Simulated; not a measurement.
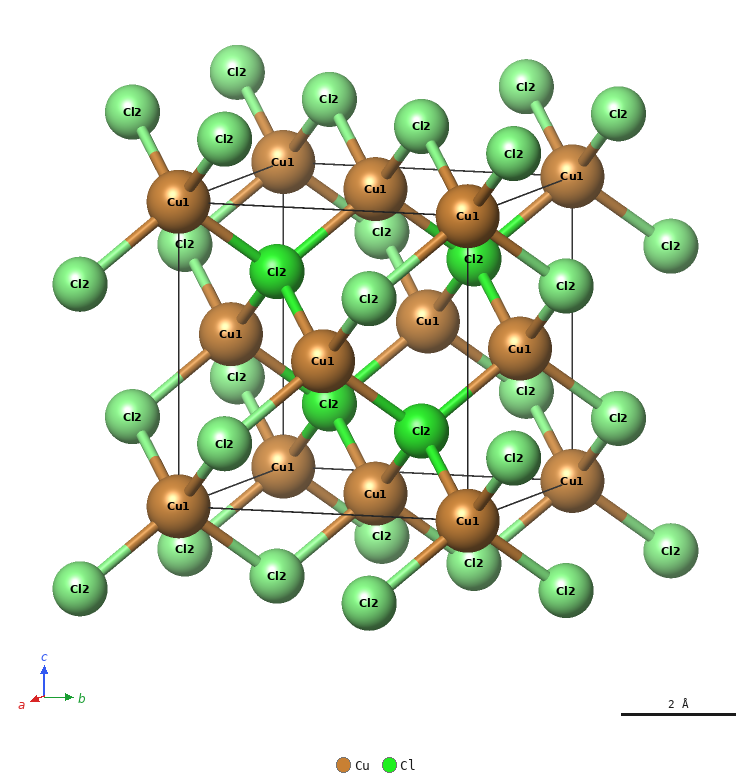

The structure (ball-and-stick view of the cell 4 times as large as that of the calculation, set on its symmetry axes, seen slightly off an axis; neighbours outside the cell are drawn fainter; atoms are numbered from 1 in the order of the input). An atom can appear more than once, as a periodic image. Near neighbours in the periodic cell (some may lie outside the picture): Cu has 4 Cl at 2.35 Å; Cl has 4 Cu at 2.35 Å.

Single-point calculation of CuCl

System: CuCl (F-43m, 2 atoms in the cell).
Method: DFT, PBE, dispersion d4, plane waves, PAW, Ueff = 1 eV on Cu d, no spin polarisation.

The structure derives from an entry of the Crystallography Open Database. Figures and captions count atoms from 1; the log counts them from 0 in places.

## What the program printed
```
Warning: output.forces, output.stress, relax.cell or npt_langevin: where a Kohn–Sham band that disperses or a degenerate level is filled in part under the method tetrahedron, the forces or the stress that this run publishes need not agree with its energy (scf.occupations.method in the input reference, under Limitations); prefer a smearing scheme for the forces or the stress
Cu: projections on atomic orbitals take those of the free atom [Ne] 3s2 3p6 3d10 4s1, of charge +0.00 (hamiltonian.pseudopotentials.projection_atoms); the dataset's partial waves leave at most 2.0e-6 of an orbital's norm unspanned inside its sphere
Cl: projections on atomic orbitals take those of the free atom [Ne] 3s2 3p5, of charge +0.00 (hamiltonian.pseudopotentials.projection_atoms); the dataset's partial waves leave at most 2.1e-7 of an orbital's norm unspanned inside its sphere
Engine: dft, aarch64-unknown-linux-gnu
Pseudopotentials: kind: paw
Pseudopotential: Cu, paw, valence charge 19, recommended cutoff 420 eV (normal), Cu.paw
Pseudopotential: Cl, paw, valence charge 7, recommended cutoff 420 eV (normal), Cl.paw
Functional definition: PBE
  parameter kappa = 0.804
  parameter beta = 0.06672455060314922
  exchange = pbe_x(kappa = kappa, mu = beta*pi^2/3)
  correlation = pbe_c(beta = beta)
Crystal: 2 atoms, lattice volume = 39.809 Å³
Basis set: ecut = 420 eV, 749 PW (Γ), exchange–correlation on 54×54×54 points (8 copies of the dense FFT grid, shifted against one another)
Bands: 17, of which v1, the nominal top of the filled ones, is band 13 counted from 1 (12 counted from 0)
Symmetry: 24 space group operations
Space group: F-43m (ITA 216), of the structure as read, at distance tolerance 3.4e-5 Å
k-points: 72 of 1728 (time reversal used)
Non-local potential: Cu, projectors of the file, l = 0: 3, l = 1: 2, l = 2: 3, l = 3: 1
Non-local potential: Cl, projectors of the file, l = 0: 2, l = 1: 2, l = 2: 2
PAW form: soft (Blöchl's): semilocal exchange-correlation on the pseudo side does not see the compensation charge
PAW one-centre angular grid: Cu, 590 points (default); XC on 64 Gauss nodes
PAW one-centre angular grid: Cl, 110 points (default); XC on 64 Gauss nodes
Initial density: superposition of atomic densities (chi_scale 0.1, normalization cell, long waves kept (reshape's long-wave potential 0.00 eV rms))
Initial wavefunctions: pseudopotential atomic-orbital guess
Functional: x = pbe(κ = 0.804, μ = 0.2195149727645171), c = pbe(β = 0.06672455060314922)
SCF iter   1: F=—  HF=-7706.836762 eV  |F-HF|=—  |Δ(HF+E_count)|=         —  Δρ=9.46e-2  dr2=3.13e0  ethr=3.10e-3  ⟨swp⟩=5.0  Hψ=6000  notcnv=0
preconditioner: auto → none  [insulator: Δε(μ)=2.011 eV  Ē_g=11.728 eV  n_scr=14 (ndim 8)  ℏωp=25.0 eV  f_vac=0.098  ε∞_Penn≈5.5]
SCF iter   2: F=—  HF=-7706.941705 eV  |F-HF|=—  |Δ(HF+E_count)|=   1.05e-1  Δρ=1.39e-1  dr2=4.60e0  ethr=3.10e-3  ⟨swp⟩=3.2  Hψ=3392  notcnv=0  defer=1
preconditioner: auto → Kerker (q_TF=auto, 2.541 Å⁻¹)  [metal: no gap  n_scr=14 (ndim 8)  ℏωp=25.0 eV  f_vac=0.135]
SCF iter   3: F=—  HF=-7705.973430 eV  |F-HF|=—  |Δ(HF+E_count)|=   9.68e-1  Δρ=2.05e-2  dr2=5.45e-2  ethr=3.10e-3  ⟨swp⟩=3.3  Hψ=3048  notcnv=0
SCF iter   4: F=—  HF=-7705.977842 eV  |F-HF|=—  |Δ(HF+E_count)|=   4.41e-3  Δρ=2.33e-2  dr2=1.26e-1  ethr=2.10e-4  ⟨swp⟩=2.4  Hψ=2579  notcnv=0
SCF iter   5: F=—  HF=-7705.960092 eV  |F-HF|=—  |Δ(HF+E_count)|=   1.78e-2  Δρ=9.71e-3  dr2=1.99e-2  ethr=2.10e-4  ⟨swp⟩=2.0  Hψ=1872  notcnv=0
SCF iter   6: F=—  HF=-7705.960998 eV  |F-HF|=—  |Δ(HF+E_count)|=   9.06e-4  Δρ=2.00e-3  dr2=1.05e-3  ethr=7.67e-5  ⟨swp⟩=3.0  Hψ=2440  notcnv=0
SCF iter   7: F=—  HF=-7705.961054 eV  |F-HF|=—  |Δ(HF+E_count)|=   5.60e-5  Δρ=3.53e-4  dr2=6.20e-5  ethr=4.03e-6  ⟨swp⟩=2.0  Hψ=1885  notcnv=0
SCF iter   8: F=—  HF=-7705.961196 eV  |F-HF|=—  |Δ(HF+E_count)|=   1.42e-4  Δρ=7.02e-4  dr2=1.42e-4  ethr=2.38e-7  ⟨swp⟩=3.0  Hψ=2237  notcnv=0
SCF iter   9: F=—  HF=-7705.961186 eV  |F-HF|=—  |Δ(HF+E_count)|=   1.02e-5  Δρ=3.28e-4  dr2=3.11e-5  ethr=2.38e-7  ⟨swp⟩=2.1  Hψ=2068  notcnv=0
SCF iter  10: F=—  HF=-7705.961180 eV  |F-HF|=—  |Δ(HF+E_count)|=   5.35e-6  Δρ=2.27e-5  dr2=2.03e-7  ethr=1.20e-7  ⟨swp⟩=2.0  Hψ=1871  notcnv=0
SCF iter  11: F=-7705.961180 eV  HF=-7705.961180 eV  |F-HF|=1.24e-8  |Δ(HF+E_count)|=   7.11e-9  Δρ=3.67e-6  dr2=9.23e-9  ethr=3.85e-10  ⟨swp⟩=8.7  Hψ=7199  notcnv=0
SCF 1 converged in 11 iterations: F = -7705.961180 eV  dr2 = 9.23e-9
  greatest PAW one-centre occupation: 1.000 electrons in one spin orbital (limit 2), on the Cu atom at site 0 (counted from 0), in its partial waves of l = 0
```

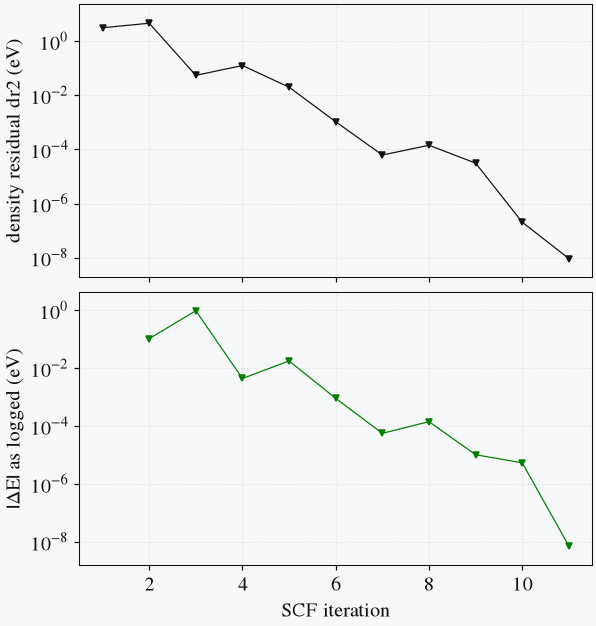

Convergence of the self-consistent field: density residual dr2 and size of the energy change against the SCF iteration. The residual falls unevenly and jumps up by a factor of two or more 2 times on the way down.

```
SCF converged after 11 iterations
Stability not checked: this state was not tested for a lower state beside it, because cold or Methfessel-Paxton smearing, or corrected tetrahedra, fill the levels in a way that the test cannot read (fill_not_monotonic; see scf.lower_state_search)
Free energy (F): -7705.961180 eV
Harris-Foulkes:  -7705.961180 eV  (|F-HF|=1.24e-8)
Internal energy: -7705.961180 eV  (E = F + TS)
E sigma→0 (E₀):  -7705.961180 eV
Fermi energy:    7.017144 eV
--- Per-component energies (eV) ---
  E_band       = -523.401954
  E_kinetic    = 462.097663
  E_local      = -5879.120600  (includes V_loc(G=0)·N_el)
  E_nonlocal   = 437.457216
  E_hartree    = 2587.043451
  E_xc         = -193.870955
  E_vxc        = -233.885116  (∫ρ·V_xc dr)
  E_hubbard    = 0.040651  (on-site DFT+U / exact-exchange correction)
  E_vhub       = -4.877696  (the Hubbard potential's part of the band-sum identity)
  E_paw        = -2338.693433  (= ΣΔE_a)
  E_vpaw       = -479.159441  (= ΣTr[D̂ρ^β])
  E_aug_tail   = 0.000373  (compensation charges beyond the density's cutoff)
  E_ewald      = -2780.342644
  E_disp       = -0.572903  (pairwise vdW)
  E_smearing   = -0.000000  (= −TS)
  E_closure    = -0.000000  (closes the sum)
  Σ components = -7705.961180   (vs F -7705.961180, Δ=0.00e0)
--- Forces (eV/Å), atoms counted from 1 ---
  atom   1  Cu     0.00000000    -0.00000000     0.00000000
  atom   2  Cl     0.00000000     0.00000000    -0.00000000
  max |Σ_I F_I| component: 2.27e-16 eV/Å
--- Stress (GPa, compression-positive) ---
       -1.932705      -0.000000      -0.000000
       -0.000000      -1.932705       0.000000
       -0.000000       0.000000      -1.932705
  P = ⅓ Tr σ = -1.9327 GPa (-19.327 kbar)
--- Band table (eV; the first three rows and the last of 72) ---
  k-point 0: bands = ["-103.6512", "-61.0826", "-61.0826", "-61.0826", "-9.7021", "2.2672", "2.2672", "2.2672", "5.4142", "5.4142", "7.0171", "7.0171", "7.0171", "7.8486", "13.9668", "13.9668", "13.9668"]
  k-point 1: bands = ["-103.6513", "-61.0827", "-61.0826", "-61.0826", "-9.6749", "2.1392", "2.2713", "2.2713", "5.4097", "5.4097", "6.8062", "6.9821", "6.9821", "8.1867", "13.7949", "14.0607", "14.0607"]
  k-point 2: bands = ["-103.6513", "-61.0828", "-61.0827", "-61.0827", "-9.5994", "1.8146", "2.2820", "2.2820", "5.4026", "5.4026", "6.4614", "6.8855", "6.8855", "8.8410", "13.4720", "14.2811", "14.2811"]
  k-point 71: bands = ["-103.6513", "-61.0830", "-61.0829", "-61.0828", "-9.1270", "1.2670", "1.5184", "2.1675", "5.2537", "5.3269", "5.5952", "5.8017", "6.1696", "12.3539", "12.4888", "14.6908", "15.0806"]
Occupation matrices written to [file]
```

## File rho_z.tsv
```
# z_ang	rho[e/angstrom^3]
# format = dft-planar-average/11
# lattice	0.000000000	2.710099351	2.710099351
# lattice	2.710099351	0.000000000	2.710099351
# lattice	2.710099351	2.710099351	0.000000000
# sites	2
# site	29	0.000000000	0.000000000	0.000000000
# site	17	4.065149026	4.065149026	4.065149026
0.000000	2.253921e0
0.141950	1.990232e0
0.283901	1.447307e0
0.425851	9.042035e-1
0.567801	5.190852e-1
0.709752	2.944529e-1
0.851702	1.751117e-1
0.993652	1.153800e-1
1.135603	8.919184e-2
1.277553	8.099983e-2
1.419503	8.385279e-2
1.561454	9.683030e-2
1.703404	1.203162e-1
1.845354	1.554855e-1
1.987305	2.029487e-1
2.129255	2.598526e-1
2.271205	3.172901e-1
2.413156	3.642027e-1
2.555106	3.967046e-1
2.697057	4.219120e-1
2.839007	4.566776e-1
2.980957	5.209073e-1
3.122908	6.354596e-1
3.264858	8.358833e-1
3.406808	1.170297e0
3.548759	1.637368e0
3.690709	2.088152e0
```

## File v_z.tsv
```
# z_ang	v_es[eV]	v_tot[eV]
# format = dft-planar-average/11
# xc	pbe
# density_cutoff_ev	1680
# datasets	Cu=:simpson_from_first_knot:soft	Cl=:simpson_from_first_knot:soft
# lattice	0.000000000	2.710099351	2.710099351
# lattice	2.710099351	0.000000000	2.710099351
# lattice	2.710099351	2.710099351	0.000000000
# sites	2
# site	29	0.000000000	0.000000000	0.000000000
# site	17	4.065149026	4.065149026	4.065149026
0.000000	-2.357834e-1	-1.161822e1
0.141950	7.726541e-1	-1.008309e1
0.283901	1.813866e0	-8.384270e0
0.425851	3.049569e0	-6.424965e0
0.567801	4.509618e0	-4.196332e0
0.709752	6.099722e0	-1.841405e0
0.851702	7.609898e0	3.860303e-1
0.993652	8.818825e0	2.238461e0
1.135603	9.609134e0	3.412835e0
1.277553	1.002918e1	3.941420e0
1.419503	1.020986e1	4.146268e0
1.561454	1.018471e1	3.966203e0
1.703404	9.922142e0	3.279765e0
1.845354	9.325940e0	2.141070e0
1.987305	8.258298e0	4.565081e-1
2.129255	6.797779e0	-1.667865e0
2.271205	5.182616e0	-3.923594e0
2.413156	3.628068e0	-6.104577e0
2.555106	2.259190e0	-8.066418e0
2.697057	1.083397e0	-9.783629e0
2.839007	-9.206874e-3	-1.135146e1
2.980957	-1.060024e0	-1.276178e1
3.122908	-1.972415e0	-1.391485e1
3.264858	-2.554700e0	-1.461765e1
3.406808	-2.630233e0	-1.470406e1
3.548759	-2.156919e0	-1.414592e1
3.690709	-1.275849e0	-1.303794e1
```

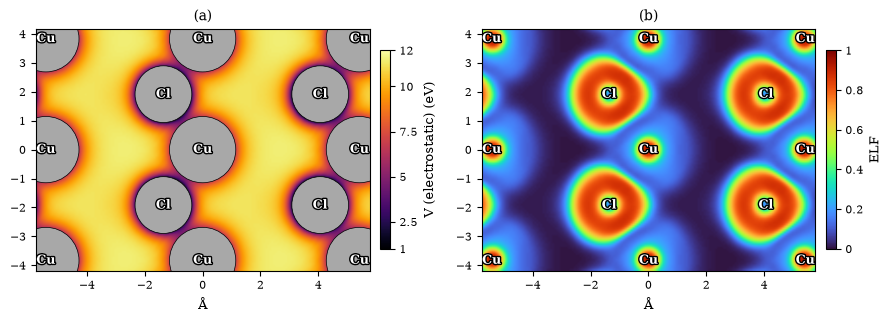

(a) electrostatic potential energy of an electron; (b) electron localisation function on the (110) plane of the conventional cell. Grey discs, where drawn, cover atomic cores. Cu–Cl (2.35 Å): the ELF is about 0.35 at the midpoint. The strong features right at Cu lie inside the PAW spheres (semicore, d or f shells) and say nothing about bonding. Outside the cores the potential energy rises away from the atoms and is highest about 2.3 Å from the nearest atoms; outside the discs it spans about 9 eV, and its zero is arbitrary. Core electrons are frozen (PAW), so the fields are smoothed inside the atomic spheres.

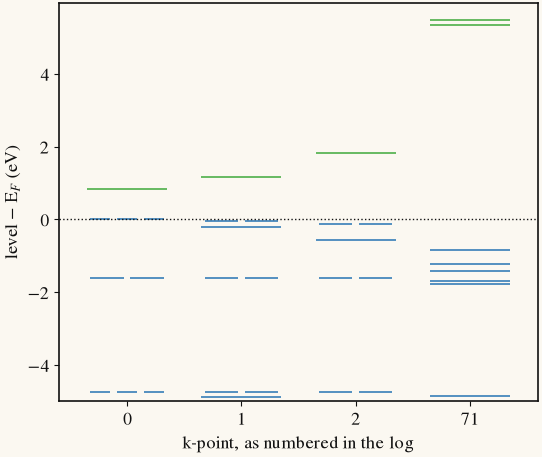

Kohn–Sham levels near the Fermi level (dotted) at the few k-points that the log prints; levels within 0.02 eV of each other stand side by side. Among these points the highest filled and lowest empty levels are 0.83 eV apart, which is the gap on the mesh.

The run was set up as follows.

## The input
```yaml
crystal:
  lattice:
    - [0.0, 2.7100993505, 2.7100993505]
    - [2.7100993505, 0.0, 2.7100993505]
    - [2.7100993505, 2.7100993505, 0.0]
  atoms:
    - { symbol: Cu, position: [0.0, 0.0, 0.0] }
    - { symbol: Cl, position: [0.75, 0.75, 0.75] }
basis:
  ecutwfc: 420
  ecutrho_ratio: 4
kpoints:
  mp_grid: { grid: [12, 12, 12] }
hamiltonian:
  xc: pbe
  hubbard: { sites: [{ species: Cu, l: d, u_eff: 1.0 }], double_counting: fll }
  dispersion: d4
scf:
  occupations: { method: tetrahedron }
output:
  forces: true
  stress: true
  write_density: true
  write_potential: true
  elf: true
  volumetric_format: npy
```

Run as:
```bash
dft run input.yaml --threads 4 --pin off --max-ram 9216MiB --backend cpu --events-out ev --progress --plain --runs-dir out
```

## Key numbers

```csv
quantity,value
outcome,converged
space group (tolerance 0.01 Å),F-43m (216)
electrons treated,26
free energy,−7705.9612 eV
Fermi energy,7.017 eV
gap on the k-point mesh,0.83 eV
pressure,−1.93 GPa
largest force (length of the vector),under 0.001 eV/Å
hardware,"4 threads of Arm Neoverse V2, 24 GiB of memory available, shared host"
wall time,1.9 s (CPU time 7 s)
peak memory,0.37 GiB
```

## Notes

Settings chosen away from the usual ones: hamiltonian.hubbard = {"sites": [{"species": "Cu", "l": "d", "u_eff": 1.0}], "double_counting": "fll"}, scf.occupations.width = null, scf.occupations.method = "tetrahedron", hamiltonian.dispersion = "d4".
